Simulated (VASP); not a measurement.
# How strain moves the gap of WS2 (Tungstenite), part 2 of 4

Aim: follow the gap and pressure of WS2 (Tungstenite) through compression, expansion and shear. All runs use PBE. Left out of this account: 1 further run (fields: a reference on another mesh). The start is a cell from a database of measured crystal structures.

VASP 6.6.1; PBE; plane waves and PAW (W, S).

Still holding for the runs below: Spin-orbit coupling is off here; with elements this heavy it splits and shifts levels by tenths of an eV or more.

So far, least gap on mesh and path (eV): step 2 (bands, cell as listed) 0.996.

## (3) Bands, volume times 1.04

The cell is expanded evenly, with fractional positions held.

The input, INCAR:

```
SYSTEM = WS2
PREC = Accurate
ENCUT = 400
EDIFF = 1E-06
NELM = 100
ISMEAR = -1
SIGMA = 0.05
LREAL = .FALSE.
ALGO = Normal
GGA = PE
NBANDS = 34
LASPH = .TRUE.
LORBIT = 11
LWAVE = .FALSE.
LCHARG = .FALSE.
KPAR = 4
```

The input, POSCAR:

```
WS2
1.0
    3.1946942321      0.0000000000      0.0000000000
   -1.5973471161      2.7666863623      0.0000000000
    0.0000000000      0.0000000000     12.4851633333
W S
2 4
Direct
    0.3333333333      0.6666666667      0.2500000000
    0.6666666667      0.3333333333      0.7500000000
    0.3333333333      0.6666666667      0.6225000000
    0.6666666667      0.3333333333      0.1225000000
    0.3333333333      0.6666666667      0.8775000000
    0.6666666667      0.3333333333      0.3775000000
```

The input, KPOINTS:

```
Automatic mesh
0
Gamma
9 9 2
0 0 0
```

The input, KPOINTS_OPT:

```
Line mode
16
Line-mode
Reciprocal
  0.00000000   0.00000000   0.00000000 GAMMA
  0.50000000   0.00000000   0.00000000 M

  0.50000000   0.00000000   0.00000000 M
  0.33333333   0.33333333   0.00000000 K

  0.33333333   0.33333333   0.00000000 K
  0.00000000   0.00000000   0.00000000 GAMMA

  0.00000000   0.00000000   0.00000000 GAMMA
  0.00000000   0.00000000   0.50000000 A

  0.00000000   0.00000000   0.50000000 A
  0.50000000   0.00000000   0.50000000 L

  0.50000000   0.00000000   0.50000000 L
  0.33333333   0.33333333   0.50000000 H

  0.33333333   0.33333333   0.50000000 H
  0.00000000   0.00000000   0.50000000 A

  0.50000000   0.00000000   0.50000000 L
  0.50000000   0.00000000   0.00000000 M

  0.33333333   0.33333333   0.00000000 K
  0.33333333   0.33333333   0.50000000 H
```

Potentials, in the order of the species: W and S (PBE family, release 64).

On the command line:

```bash
$ mpirun -np 4 vasp_std
```

The log of the run:

```text
[... set-up lines as in an earlier step ...]
 entering main loop
       N       E                     dE             d eps       ncg     rms          rms(c)
DAV:   1     0.134249883966E+03    0.13425E+03   -0.13326E+04  1632   0.757E+02
DAV:   2    -0.391713608409E+02   -0.17342E+03   -0.16323E+03  2036   0.194E+02
DAV:   3    -0.501870709886E+02   -0.11016E+02   -0.10863E+02  2110   0.478E+01
DAV:   4    -0.503451997797E+02   -0.15813E+00   -0.15792E+00  2136   0.639E+00
DAV:   5    -0.503480802607E+02   -0.28805E-02   -0.28798E-02  2112   0.839E-01    0.373E+01
DAV:   6    -0.477888352039E+02    0.25592E+01   -0.51345E+00  2332   0.123E+01    0.154E+01
DAV:   7    -0.475016961121E+02    0.28714E+00   -0.18759E+00  1964   0.838E+00    0.931E+00
DAV:   8    -0.473407740217E+02    0.16092E+00   -0.32870E-01  2164   0.331E+00    0.132E+00
DAV:   9    -0.473395190699E+02    0.12550E-02   -0.50536E-02  1974   0.108E+00    0.722E-01
DAV:  10    -0.473376471371E+02    0.18719E-02   -0.11650E-02  2090   0.481E-01    0.288E-01
DAV:  11    -0.473373775004E+02    0.26964E-03   -0.99380E-04  2060   0.157E-01    0.175E-01
DAV:  12    -0.473374449019E+02   -0.67401E-04   -0.31901E-04  1900   0.851E-02    0.496E-02
DAV:  13    -0.473374468159E+02   -0.19139E-05   -0.25623E-05  2152   0.266E-02    0.247E-02
DAV:  14    -0.473374471927E+02   -0.37685E-06   -0.36027E-06  1828   0.938E-03
   1 F= -.47337447E+02 E0= -.47337447E+02  d E =-.677339E-06
 Start KPOINTS_OPT (optional k-point list driver)
k-point batch [1-24\144]
       N       E                     dE             ncg
DAV:   1     0.455942814584E+04   -0.13963E+05     1632
DAV:   2     0.341115607505E+03   -0.42183E+04     2068
DAV:   3     0.825553184525E+02   -0.25856E+03     2032
DAV:   4     0.789423984692E+02   -0.36129E+01     2112
DAV:   5     0.788768192268E+02   -0.65579E-01     2096
DAV:   6     0.788751977359E+02   -0.16215E-02     2184
DAV:   7     0.788751491612E+02   -0.48575E-04     2094
DAV:   8     0.788751476957E+02   -0.14655E-05     1584
DAV:   9     0.788751475265E+02   -0.16920E-06     1404
[...]
k-point batch [121-144\144]
       N       E                     dE             ncg
DAV:   1     0.402017696608E+04   -0.26393E+05     1632
DAV:   2     0.161840039811E+03   -0.38583E+04     1988
DAV:   3    -0.719935897310E+02   -0.23383E+03     2102
DAV:   4    -0.749285253870E+02   -0.29349E+01     2008
DAV:   5    -0.749779332385E+02   -0.49408E-01     2180
DAV:   6    -0.749789294245E+02   -0.99619E-03     2040
DAV:   7    -0.749789562437E+02   -0.26819E-04     2180
DAV:   8    -0.749789569125E+02   -0.66877E-06     1456
```

Run time: 38 s. Hardware: 4 MPI ranks of Intel Xeon 6975P-C (Granite Rapids), shared host; peak memory 1.1 GiB.

Parts of OUTCAR (step 3):

```text
  LATTYP: Found a hexagonal cell.
 ALAT       =     3.1946942321
 C/A-ratio  =     3.9080933655

 Found     24 irreducible k-points:

   dimension x,y,z NGX =    24 NGY =   24 NGZ =   84
   dimension x,y,z NGXF=    48 NGYF=   48 NGZF=  168

   ENCUT  =  400.0 eV  29.40 Ry    5.42 a.u.   5.21  5.21 20.36*2*pi/ulx,y,z

   NELECT =      36.0000    total number of electrons

 E-fermi :   6.4002

 k-point     1 :       0.0000    0.0000    0.0000
  band No.  band energies     occupation
    ...
     14       3.8528      2.00000
     15       3.8528      2.00000
     16       4.4617      2.00000
     17       4.8248      2.00000
     18       5.8981      1.99991
     19       8.1820      0.00000
     20       8.1820      0.00000
     21       8.1910      0.00000
     22       8.1910      0.00000
     23       8.1974      0.00000
    ...

 k-point     2 :       0.1111   -0.0000    0.0000
  band No.  band energies     occupation
    ...
     14       3.5588      2.00000
     15       3.8206      2.00000
     16       4.6163      2.00000
     17       4.8306      2.00000
     18       5.5320      2.00000
     19       7.8228      0.00000
     20       8.0149      0.00000
     21       8.0382      0.00000
     22       8.1170      0.00000
     23       8.1653      0.00000
    ...

  Total       -1.7502801     -1.7502801     -2.1339880      0.0000000     -0.0000000     -0.0000000
  in kB      -25.4117562    -25.4117562    -30.9826892      0.0000000     -0.0000000     -0.0000000
  external PRESSURE =     -27.2687338 kB  Pullay stress =       0.0000000 kB

  energy-cutoff  :      400.00
  volume of cell :      110.35
      direct lattice vectors                 reciprocal lattice vectors
     3.194694232  0.000000000  0.000000000     0.313019002  0.180721605  0.000000000
    -1.597347116  2.766686362  0.000000000     0.000000000  0.361443210  0.000000000
     0.000000000  0.000000000 12.485163333     0.000000000  0.000000000  0.080095068

 POSITION                                       TOTAL-FORCE (eV/Angst)
 -----------------------------------------------------------------------------------
     -0.00000      1.84446      3.12129         0.000000     -0.000000     -0.000000
      1.59735      0.92223      9.36387         0.000000     -0.000000     -0.000000
     -0.00000      1.84446      7.77201         0.000000      0.000000      0.614961
      1.59735      0.92223      1.52943        -0.000000     -0.000000      0.614961
     -0.00000      1.84446     10.95573         0.000000      0.000000     -0.614961
      1.59735      0.92223      4.71315        -0.000000     -0.000000     -0.614961
 -----------------------------------------------------------------------------------
    total drift:                               -0.000000      0.000000     -0.000000

  FREE ENERGIE OF THE ION-ELECTRON SYSTEM (eV)
  ---------------------------------------------------
  free  energy   TOTEN  =       -47.3374471927 eV

  energy  without entropy=      -47.3374465154  energy(sigma->0) =      -47.33744685

 total charge
# of ion       s       p       d       tot
------------------------------------------
    1        0.550   0.676   4.176   5.402
    2        0.550   0.676   4.176   5.402
    3        1.361   2.341   0.000   3.702
    4        1.361   2.341   0.000   3.702
    5        1.361   2.341   0.000   3.702
    6        1.361   2.341   0.000   3.702
--------------------------------------------------
tot          6.543  10.717   8.353  25.613

[... 3 parts as in an earlier step ...]

[... 7 further parts left out ...]
```

This step gave:

```yaml
free_energy_toten: -47.34 eV
fermi_energy: 6.400 eV
pressure: -2.727 GPa
least_gap_on_mesh_and_path: 1.032 eV
least_direct_gap_on_mesh_and_path: 1.741 eV
```

Electronic bands along the path, in eV, zero at the valence-band top; v1 is the highest filled band, c1 the lowest empty one:

```tsv
point	v4	v3	v2	v1	c1	c2	c3	c4
Γ	-2.05	-1.44	-1.07	0.00	2.28	2.28	2.29	2.29
M	-1.86	-1.67	-1.57	-1.40	2.22	2.26	2.52	2.78
K	-2.83	-2.83	-0.63	-0.44	1.30	1.30	2.11	3.22
Γ	-2.05	-1.44	-1.07	0.00	2.28	2.28	2.29	2.29
A	-2.07	-2.07	-0.28	-0.28	2.27	2.27	2.27	2.27
L	-1.76	-1.76	-1.47	-1.47	2.24	2.24	2.67	2.67
H	-2.99	-2.99	-0.54	-0.54	1.30	1.30	2.60	2.60
A	-2.07	-2.07	-0.28	-0.28	2.27	2.27	2.27	2.27
jump to L	-1.76	-1.76	-1.47	-1.47	2.24	2.24	2.67	2.67
M	-1.86	-1.67	-1.57	-1.40	2.22	2.26	2.52	2.78
jump to K	-2.83	-2.83	-0.63	-0.44	1.30	1.30	2.11	3.22
H	-2.99	-2.99	-0.54	-0.54	1.30	1.30	2.60	2.60
```

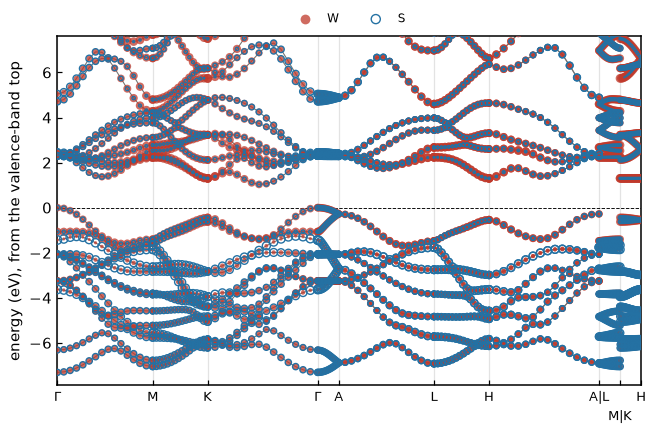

Electronic bands along the path; dots are coloured as in the legend, and their area grows with the weight.

Force by atom:

```tsv
atom	x (eV/Å)	y (eV/Å)	z (eV/Å)	size
W1	0.000	0.000	0.000	0.000
W2	0.000	0.000	0.000	0.000
S3	0.000	0.000	0.615	0.615
S4	0.000	0.000	0.615	0.615
S5	0.000	0.000	-0.615	0.615
S6	0.000	0.000	-0.615	0.615
```

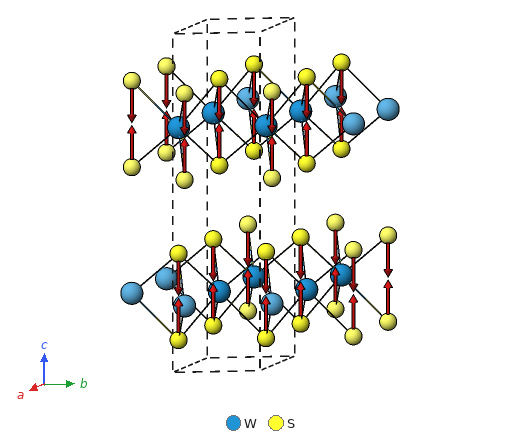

Force as arrows, the longest 0.615 eV/Å. 2×2×1 cells are drawn. Some periodic images of atoms are drawn too.

The gap is 1.03 eV, indirect, from Γ to a point between the labelled ones. That is +0.04 eV from the cell as listed. The pressure is -2.73 GPa.

## (4) Bands, volume times 1.08

The cell is expanded evenly, with fractional positions held.

INCAR is that of step 3.

POSCAR: that of step 3 with these lines changed.

```diff
@@ -2,5 +2,5 @@
 1.0
-    3.1946942321      0.0000000000      0.0000000000
-   -1.5973471161      2.7666863623      0.0000000000
-    0.0000000000      0.0000000000     12.4851633333
+    3.2351376930      0.0000000000      0.0000000000
+   -1.6175688465      2.8017114269      0.0000000000
+    0.0000000000      0.0000000000     12.6432201545
 W S
```

KPOINTS is that of step 3.

KPOINTS_OPT is that of step 3.

On the command line:

```bash
$ mpirun -np 4 vasp_std
```

The log of the run:

```text
[... set-up lines as in an earlier step ...]
 entering main loop
       N       E                     dE             d eps       ncg     rms          rms(c)
DAV:   1     0.134869210720E+03    0.13487E+03   -0.13248E+04  1632   0.755E+02
DAV:   2    -0.391439253247E+02   -0.17401E+03   -0.16355E+03  2046   0.192E+02
DAV:   3    -0.502550960133E+02   -0.11111E+02   -0.10961E+02  2136   0.475E+01
DAV:   4    -0.504112859523E+02   -0.15619E+00   -0.15601E+00  2096   0.635E+00
DAV:   5    -0.504142537716E+02   -0.29678E-02   -0.29671E-02  2164   0.861E-01    0.346E+01
DAV:   6    -0.477054990232E+02    0.27088E+01   -0.56572E+00  2270   0.130E+01    0.142E+01
DAV:   7    -0.473908485683E+02    0.31465E+00   -0.21093E+00  1974   0.896E+00    0.911E+00
DAV:   8    -0.471973564711E+02    0.19349E+00   -0.35444E-01  2208   0.344E+00    0.117E+00
DAV:   9    -0.471974667215E+02   -0.11025E-03   -0.56025E-02  1906   0.112E+00    0.727E-01
DAV:  10    -0.471958168152E+02    0.16499E-02   -0.89745E-03  2112   0.419E-01    0.242E-01
DAV:  11    -0.471955478672E+02    0.26895E-03   -0.91041E-04  1958   0.145E-01    0.190E-01
DAV:  12    -0.471956429454E+02   -0.95078E-04   -0.42979E-04  1882   0.901E-02    0.353E-02
DAV:  13    -0.471956421907E+02    0.75467E-06   -0.34145E-05  2068   0.276E-02    0.278E-02
DAV:  14    -0.471956434907E+02   -0.13000E-05   -0.40814E-06  1832   0.936E-03    0.955E-03
DAV:  15    -0.471956432915E+02    0.19919E-06   -0.49733E-07  1510   0.380E-03
   1 F= -.47195643E+02 E0= -.47195643E+02  d E =-.597242E-06
 Start KPOINTS_OPT (optional k-point list driver)
k-point batch [1-24\144]
       N       E                     dE             ncg
DAV:   1     0.428919468982E+04   -0.14178E+05     1632
DAV:   2     0.106164726992E+03   -0.41830E+04     1994
DAV:   3    -0.166552236372E+03   -0.27272E+03     2024
DAV:   4    -0.170522594752E+03   -0.39704E+01     2048
DAV:   5    -0.170595762599E+03   -0.73168E-01     2098
DAV:   6    -0.170597613475E+03   -0.18509E-02     2142
DAV:   7    -0.170597669010E+03   -0.55535E-04     2110
DAV:   8    -0.170597670784E+03   -0.17738E-05     1628
DAV:   9    -0.170597670954E+03   -0.17060E-06     1414
[...]
k-point batch [121-144\144]
       N       E                     dE             ncg
DAV:   1     0.382817419953E+04   -0.26775E+05     1632
DAV:   2    -0.776407272627E+02   -0.39058E+04     2032
DAV:   3    -0.319490254673E+03   -0.24185E+03     2084
DAV:   4    -0.322578706580E+03   -0.30885E+01     2024
DAV:   5    -0.322630080515E+03   -0.51374E-01     2200
DAV:   6    -0.322631215060E+03   -0.11345E-02     2040
DAV:   7    -0.322631246489E+03   -0.31429E-04     2224
DAV:   8    -0.322631247287E+03   -0.79819E-06     1390
```

Run time: 36 s. Hardware: 4 MPI ranks; peak memory 1.1 GiB; 2.3 min of CPU time.

Parts of OUTCAR (step 4):

```text
  LATTYP: Found a hexagonal cell.
 ALAT       =     3.2351376930
 C/A-ratio  =     3.9080933655

 Found     24 irreducible k-points:

   ENCUT  =  400.0 eV  29.40 Ry    5.42 a.u.   5.28  5.28 20.62*2*pi/ulx,y,z

   NELECT =      36.0000    total number of electrons

 E-fermi :   5.9541

 k-point     1 :       0.0000    0.0000    0.0000
  band No.  band energies     occupation
    ...
     14       3.4963      2.00000
     15       3.4963      2.00000
     16       4.0474      2.00000
     17       4.4909      2.00000
     18       5.4443      1.99993
     19       7.6463      0.00000
     20       7.6463      0.00000
     21       7.6708      0.00000
     22       7.6708      0.00000
     23       7.6879      0.00000
    ...

 k-point     2 :       0.1111   -0.0000    0.0000
  band No.  band energies     occupation
    ...
     14       3.2176      2.00000
     15       3.4559      2.00000
     16       4.1850      2.00000
     17       4.4890      2.00000
     18       5.1015      2.00000
     19       7.2986      0.00000
     20       7.4858      0.00000
     21       7.5275      0.00000
     22       7.5851      0.00000
     23       7.6555      0.00000
    ...

  Total       -5.3870691     -5.3870691     -6.1748347      0.0000000      0.0000000      0.0000000
  in kB      -75.3163487    -75.3163487    -86.3300605      0.0000000      0.0000000      0.0000000
  external PRESSURE =     -78.9875860 kB  Pullay stress =       0.0000000 kB

  energy-cutoff  :      400.00
  volume of cell :      114.60
      direct lattice vectors                 reciprocal lattice vectors
     3.235137693  0.000000000  0.000000000     0.309105854  0.178462348  0.000000000
    -1.617568846  2.801711427  0.000000000     0.000000000  0.356924696  0.000000000
     0.000000000  0.000000000 12.643220154     0.000000000  0.000000000  0.079093774

 POSITION                                       TOTAL-FORCE (eV/Angst)
 -----------------------------------------------------------------------------------
     -0.00000      1.86781      3.16081         0.000000      0.000000      0.000000
      1.61757      0.93390      9.48242         0.000000      0.000000      0.000000
     -0.00000      1.86781      7.87040        -0.000000      0.000000      1.189165
      1.61757      0.93390      1.54879         0.000000     -0.000000      1.189165
     -0.00000      1.86781     11.09443        -0.000000      0.000000     -1.189165
      1.61757      0.93390      4.77282         0.000000     -0.000000     -1.189165
 -----------------------------------------------------------------------------------
    total drift:                               -0.000000      0.000000     -0.000000

  FREE ENERGIE OF THE ION-ELECTRON SYSTEM (eV)
  ---------------------------------------------------
  free  energy   TOTEN  =       -47.1956432915 eV

  energy  without entropy=      -47.1956426942  energy(sigma->0) =      -47.19564299

 total charge
# of ion       s       p       d       tot
------------------------------------------
    1        0.532   0.634   4.090   5.256
    2        0.532   0.634   4.090   5.256
    3        1.361   2.321   0.000   3.682
    4        1.361   2.321   0.000   3.682
    5        1.361   2.321   0.000   3.682
    6        1.361   2.321   0.000   3.682
--------------------------------------------------
tot          6.507  10.554   8.181  25.242

[... 4 parts as in an earlier step ...]

[... 7 further parts left out ...]
```

Numbers from this step:

```yaml
scf_cycles: 15
free_energy_toten: -47.20 eV
fermi_energy: 5.954 eV
pressure: -7.899 GPa
least_gap_on_mesh_and_path: 1.058 eV
least_direct_gap_on_mesh_and_path: 1.657 eV
```

Electronic bands along the path, in eV, zero at the valence-band top; v1 is the highest filled band, c1 the lowest empty one:

```tsv
point	v4	v3	v2	v1	c1	c2	c3	c4
Γ	-1.95	-1.40	-0.95	0.00	2.20	2.20	2.23	2.23
M	-1.79	-1.61	-1.46	-1.30	2.13	2.17	2.44	2.65
K	-2.74	-2.74	-0.55	-0.38	1.27	1.27	2.15	3.11
Γ	-1.95	-1.40	-0.95	0.00	2.20	2.20	2.23	2.23
A	-1.97	-1.97	-0.25	-0.25	2.21	2.21	2.21	2.21
L	-1.70	-1.70	-1.37	-1.37	2.15	2.15	2.56	2.56
H	-2.89	-2.89	-0.47	-0.47	1.27	1.27	2.59	2.59
A	-1.97	-1.97	-0.25	-0.25	2.21	2.21	2.21	2.21
jump to L	-1.70	-1.70	-1.37	-1.37	2.15	2.15	2.56	2.56
M	-1.79	-1.61	-1.46	-1.30	2.13	2.17	2.44	2.65
jump to K	-2.74	-2.74	-0.55	-0.38	1.27	1.27	2.15	3.11
H	-2.89	-2.89	-0.47	-0.47	1.27	1.27	2.59	2.59
```

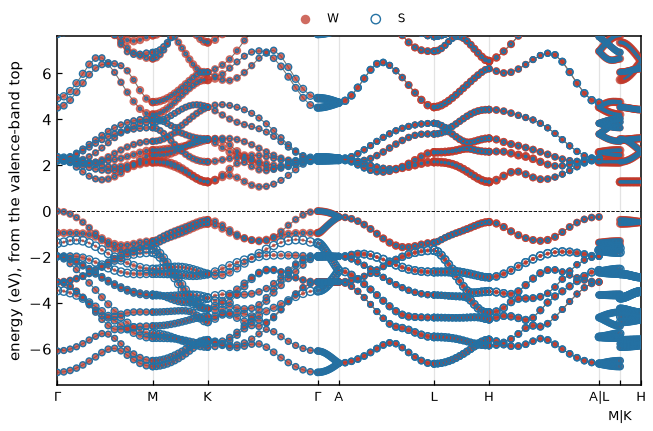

Electronic bands along the path; dots are coloured as in the legend, and their area grows with the weight.

Force by atom:

```tsv
atom	x (eV/Å)	y (eV/Å)	z (eV/Å)	size
W1	0.00	0.00	0.00	0.00
W2	0.00	0.00	0.00	0.00
S3	0.00	0.00	1.19	1.19
S4	0.00	0.00	1.19	1.19
S5	0.00	0.00	-1.19	1.19
S6	0.00	0.00	-1.19	1.19
```

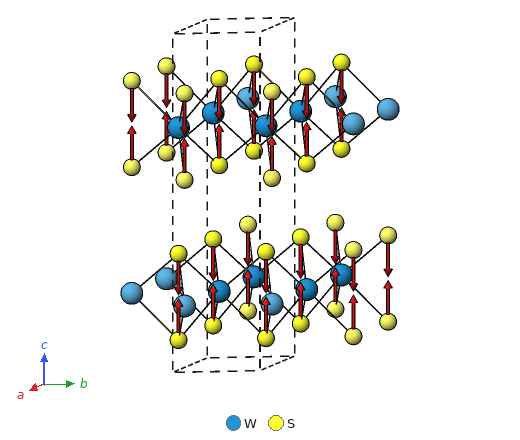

Force as arrows, the longest 1.19 eV/Å. 2×2×1 cells are drawn. Some periodic images of atoms are drawn too.

The gap is 1.06 eV, indirect, from Γ to a point between the labelled ones. That is +0.06 eV from the cell as listed. The pressure is -7.90 GPa.

[end of part 2 of 4]

[Lines on the potential files, build, host, timing and source positions are cut from VASP's logs without a mark.]

[Logs are printed without paths, hosts, clocks, repeated set-up lines and the standing remarks that a program may print on its own settings, such as how far it seeks lower states.]

[Hosts, paths, dates, database ids (printed as entryN), source tags and the programs' standing remarks are cut or masked in the printed files.]

[A measured line is paired with the nearest computed mode of its activity, which favours agreement.]

[In band tables of VASP the shares of atoms and orbitals are scaled to a sum of 1 inside the atoms' spheres.]
